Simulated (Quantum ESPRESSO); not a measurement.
# How the atoms of BP vibrate

BP, hexagonal, space group P6₃mc (No. 186); a = 3.155 Å and c = 5.236 Å. Drawn are three of the zone-centre modes. The arrows give direction and relative size of each atom's displacement. Modes computed with LDA in Quantum ESPRESSO (a plane-wave cutoff of 925 eV and 9 × 9 × 4 k-points), at the computed lattice constants.

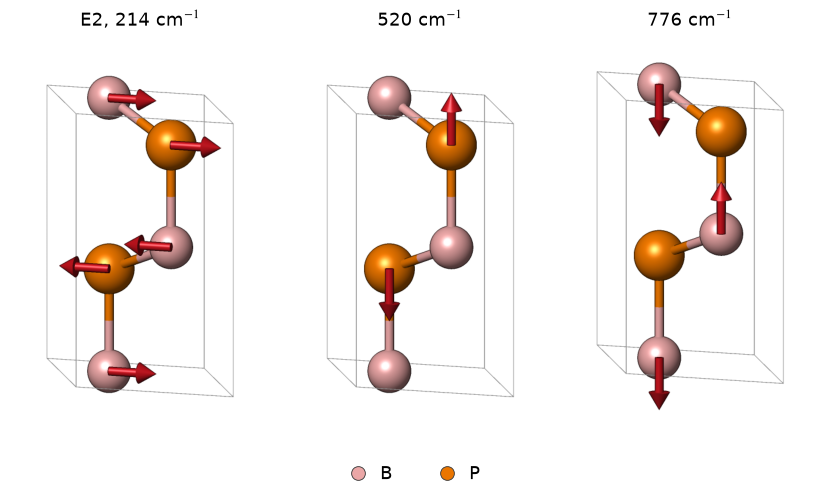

- The E2 mode at 214 cm⁻¹ is twofold, so the motion can also point elsewhere; in it P has 76 % of the kinetic energy.
- The mode at 520 cm⁻¹: P has 100 % of the kinetic energy.
- The mode at 776 cm⁻¹: only B atoms move.

This is not the usual form of BP, which has the space group F4̄3m.

Measured cost of this study's runs, whether or not they are used above (LDA, BP, 4 atoms, k-mesh 9×9×4, cutoff 68 Ry), on shared hosts:

| program | run | hardware | wall time |
| --- | --- | --- | --- |
| Quantum ESPRESSO's pw.x | SCF | 8 MPI ranks of Arm Neoverse V2 | 3.9 s |
| Quantum ESPRESSO's ph.x | phonons by linear response | 8 MPI ranks of Arm Neoverse V2 | 2.6 min |
| Quantum ESPRESSO's dynmat.x | zone-centre modes, IR and Raman | 1 thread of Arm Neoverse V2 | 0.48 s |

Each time is that of one step. Some steps read the files of earlier runs, which need not all be listed here.

[This study's Quantum ESPRESSO runs used a patched development version (8.0dev).]
